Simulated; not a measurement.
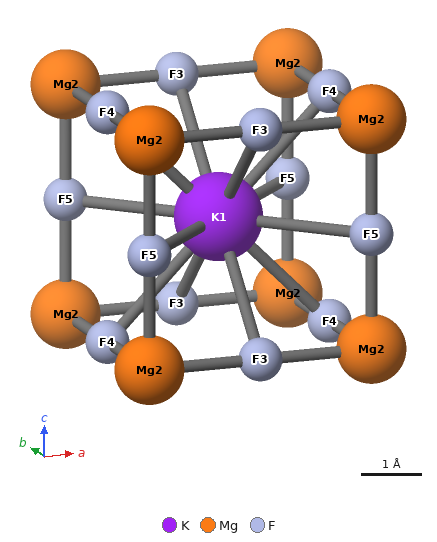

Fig. 1: The structure as given in the input (ball-and-stick view of the cell of the calculation, seen slightly off an axis; atoms are numbered from 1 in the order of the input). An atom can appear more than once, as a periodic image.

# KMgF$_{3}$: single-point calculation

The run: single-point calculation of KMgF$_{3}$ (5 atoms in the cell). Method and program: DFT, PBE, plane waves, PAW, no spin polarisation.

The structure derives from an entry of the Crystallography Open Database. The geometry comes from this level: r2SCAN. It belongs to a series of runs on one base structure; here: scf.n_extra_bands = 0. Figures and captions count atoms from 1; the log counts them from 0 in places.

Input:
```yaml
crystal:
  lattice:
    - [3.9802355751, 0.0, 0.0]
    - [0.0, 3.9802355751, 0.0]
    - [0.0, 0.0, 3.9802355751]
  atoms:
    - { symbol: K, position: [0.5, 0.5, 0.5] }
    - { symbol: Mg, position: [0.0, 0.0, 0.0] }
    - { symbol: F, position: [0.5, 0.0, 0.0] }
    - { symbol: F, position: [0.0, 0.5, 0.0] }
    - { symbol: F, position: [0.0, 0.0, 0.5] }
kpoints:
  mp_grid: { grid: [4, 4, 4] }
hamiltonian:
  xc: pbe
scf:
  occupations: { method: fixed }
  n_extra_bands: 0
output:
  forces: true
  stress: true
  eigenvalues: true
```

Machine: 4 threads of Arm Neoverse V1, 112 GiB of memory available, shared host.

Launch command:
```bash
dft run input.yaml --threads 4 --pin off --max-ram 4608MiB --backend cpu --events-out ev --progress --plain --runs-dir out
```

Output:
```
scf.n_extra_bands = 0 over 20 filled bands (N_el = 40.0): the run solves 21 bands
Engine: dft, aarch64-unknown-linux-gnu
Pseudopotentials: kind: paw
Pseudopotential: K, paw, valence charge 9, recommended cutoff 420 eV (normal), K.paw
Pseudopotential: Mg, paw, valence charge 10, recommended cutoff 420 eV (normal), Mg.paw
Pseudopotential: F, paw, valence charge 7, recommended cutoff 420 eV (normal), F.paw
Functional definition: PBE
  parameter kappa = 0.804
  parameter beta = 0.06672455060314922
  exchange = pbe_x(kappa = kappa, mu = beta*pi^2/3)
  correlation = pbe_c(beta = beta)
Crystal: 5 atoms, lattice volume = 63.056 Å³
Basis set: ecut = 420 eV, 1237 PW (Γ), exchange–correlation on 54×54×54 points (8 copies of the dense FFT grid, shifted against one another)
Bands: 21, of which v1, the nominal top of the filled ones, is band 20 counted from 1 (19 counted from 0)
Symmetry: 48 space group operations
Space group: Pm-3m (ITA 221), of the structure as read, at distance tolerance 4.0e-5 Å
k-points: 10 of 64
Non-local potential: K, projectors of the file, l = 0: 3, l = 1: 2, l = 2: 2
Non-local potential: Mg, projectors of the file, l = 0: 3, l = 1: 2, l = 2: 1
Non-local potential: F, projectors of the file, l = 0: 2, l = 1: 2, l = 2: 1
PAW form: soft (Blöchl's): semilocal exchange-correlation on the pseudo side does not see the compensation charge
PAW one-centre angular grid: K, 110 points (default); XC on 64 Gauss nodes
PAW one-centre angular grid: Mg, 110 points (default); XC on 64 Gauss nodes
PAW one-centre angular grid: F, 110 points (default); XC on 64 Gauss nodes
Initial density: superposition of atomic densities (neutral atoms: chi_scale 0, normalization atom), corrected by the library's trained network
Initial wavefunctions: pseudopotential atomic-orbital guess
Functional: x = pbe(κ = 0.804, μ = 0.2195149727645171), c = pbe(β = 0.06672455060314922)
SCF iter   1: F=—  HF=-5894.693398 eV  |F-HF|=—  |Δ(HF+E_count)|=         —  Δρ=5.20e-4  dr2=4.95e-5  ethr=1.77e-3  ⟨swp⟩=4.5  Hψ=906  notcnv=0
preconditioner: auto → Resta (q_TF=auto, 2.529 Å⁻¹)  ε∞=3.2  [insulator: Δε(μ)=7.360 eV  Ē_g=17.755 eV  n_scr=18 (ndim 8)  ℏωp=26.5 eV  f_vac=0.032  ε∞_Penn≈3.2]
SCF iter   2: F=—  HF=-5894.693024 eV  |F-HF|=—  |Δ(HF+E_count)|=   3.73e-4  Δρ=2.47e-4  dr2=9.49e-6  ethr=1.24e-7  ⟨swp⟩=3.1  Hψ=602  notcnv=0
SCF iter   3: F=—  HF=-5894.693148 eV  |F-HF|=—  |Δ(HF+E_count)|=   1.24e-4  Δρ=8.45e-5  dr2=1.85e-6  ethr=2.37e-8  ⟨swp⟩=2.0  Hψ=409  notcnv=0
SCF iter   4: F=—  HF=-5894.693163 eV  |F-HF|=—  |Δ(HF+E_count)|=   1.48e-5  Δρ=1.46e-5  dr2=1.17e-7  ethr=4.64e-9  ⟨swp⟩=2.0  Hψ=400  notcnv=0
iter 5 did not close the SCF: its close was put off for the readings that it lacked (scf_convergence_deferred on its scf_iter line)
SCF iter   5: F=-5894.693163 eV  HF=-5894.693163 eV  |F-HF|=9.74e-9  |Δ(HF+E_count)|=   1.17e-7  Δρ=3.66e-6  dr2=6.30e-9  ethr=2.91e-10  ⟨swp⟩=2.8  Hψ=448  notcnv=0
SCF iter   6: F=-5894.693163 eV  HF=-5894.693163 eV  |F-HF|=1.72e-10  |Δ(HF+E_count)|=   1.09e-8  Δρ=1.30e-6  dr2=7.29e-10  ethr=1.58e-11  ⟨swp⟩=2.0  Hψ=765  notcnv=0
SCF 1 converged in 6 iterations: F = -5894.693163 eV  dr2 = 7.29e-10
  greatest PAW one-centre occupation: 1.000 electrons in one spin orbital (limit 2), on the Mg atom at site 1 (counted from 0), in its partial waves of l = 0
SCF converged after 6 iterations
Free energy (F): -5894.693163 eV
Harris-Foulkes:  -5894.693163 eV  (|F-HF|=1.72e-10)
Internal energy: -5894.693163 eV  (E = F + TS)
E sigma→0 (E₀):  -5894.693163 eV
Fermi energy:    2.891841 eV
--- Per-component energies (eV) ---
  E_band       = -498.233104
  E_kinetic    = 957.069018
  E_local      = -3727.250056  (includes V_loc(G=0)·N_el)
  E_nonlocal   = 327.959814
  E_hartree    = 1356.557119
  E_xc         = -407.325170
  E_vxc        = -514.060290  (∫ρ·V_xc dr)
  E_paw        = -1676.199261  (= ΣΔE_a)
  E_vpaw       = -255.073510  (= ΣTr[D̂ρ^β])
  E_aug_tail   = 0.006194  (compensation charges beyond the density's cutoff)
  E_ewald      = -2725.510821
  E_smearing   = -0.000000  (= −TS)
  E_closure    = -0.000000  (closes the sum)
  Σ components = -5894.693163   (vs F -5894.693163, Δ=0.00e0)
--- Forces (eV/Å), atoms counted from 1 ---
  atom   1  K      0.00000000     0.00000000    -0.00000000
  atom   2  Mg    -0.00000000    -0.00000000    -0.00000000
  atom   3  F      0.00000000    -0.00000000    -0.00000000
  atom   4  F      0.00000000     0.00000000     0.00000000
  atom   5  F      0.00000000    -0.00000000    -0.00000000
  max |Σ_I F_I| component: 5.52e-29 eV/Å
--- Stress (GPa, compression-positive) ---
        4.138155       0.000000       0.000000
        0.000000       4.138155       0.000000
        0.000000      -0.000000       4.138155
  P = ⅓ Tr σ = 4.1382 GPa (41.382 kbar)
--- Band table (eV; the first three rows and the last of 10) ---
  k-point 0: bands = ["-67.8572", "-34.6205", "-34.6205", "-34.6205", "-22.7408", "-17.2307", "-16.5740", "-16.5740", "-6.2334", "-6.2334", "-6.2334", "0.4855", "0.4855", "0.4855", "2.2636", "2.2636", "2.2636", "2.5712", "2.5712", "2.5712", "10.2587"]
  k-point 1: bands = ["-67.8572", "-34.6242", "-34.6204", "-34.6204", "-22.7263", "-17.1640", "-16.6435", "-16.5698", "-6.2255", "-6.2054", "-6.2054", "0.5417", "0.5494", "0.5494", "2.0518", "2.1373", "2.1490", "2.1490", "2.4654", "2.4654", "11.2754"]
  k-point 2: bands = ["-67.8572", "-34.6278", "-34.6203", "-34.6203", "-22.7116", "-17.0765", "-16.7337", "-16.5655", "-6.2178", "-6.1770", "-6.1770", "0.6209", "0.6209", "0.7257", "1.4492", "2.0167", "2.0279", "2.0279", "2.3617", "2.3617", "13.0503"]
  k-point 9: bands = ["-67.8571", "-34.6274", "-34.6274", "-34.6274", "-22.6772", "-16.7345", "-16.7345", "-16.7345", "-6.4220", "-6.4220", "-6.4220", "-0.9946", "1.2204", "1.2204", "1.2204", "1.7800", "1.7800", "2.8918", "2.8918", "2.8918", "13.3707"]
```

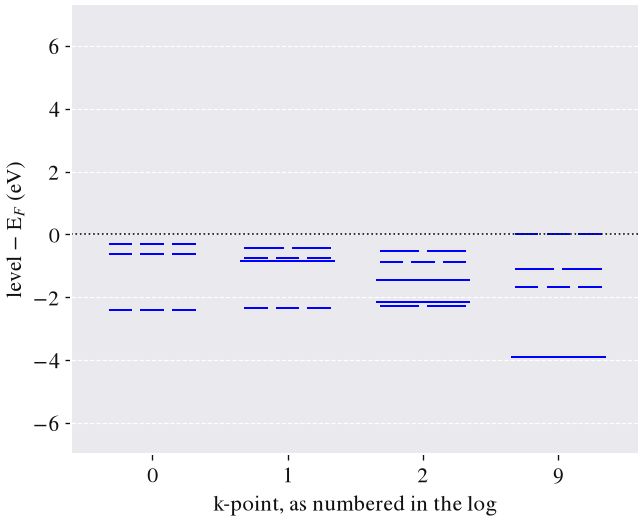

Fig. 2: Kohn–Sham levels near the Fermi level (dotted) at the few k-points that the log prints; levels within 0.02 eV of each other stand side by side. Among these points the highest filled and lowest empty levels are 7.37 eV apart, which is the gap on the mesh.

Results in brief:

- outcome: converged
- space group (tolerance 0.01 Å): Pm-3m (221)
- electrons treated: 40
- free energy: −5894.6932 eV
- Fermi energy: 2.892 eV
- gap on the k-point mesh: 7.37 eV
- pressure: 4.14 GPa
- largest force (length of the vector): under 0.001 eV/Å
- peak memory: 0.3 GiB

Remarks:

Settings chosen away from the usual ones: scf.n_extra_bands = 0.

Run time: the run behind this (5 atoms in its input) needed 0.49 s of wall time on 4 threads of Arm Neoverse V1. The machine was shared, and the program was a development build.
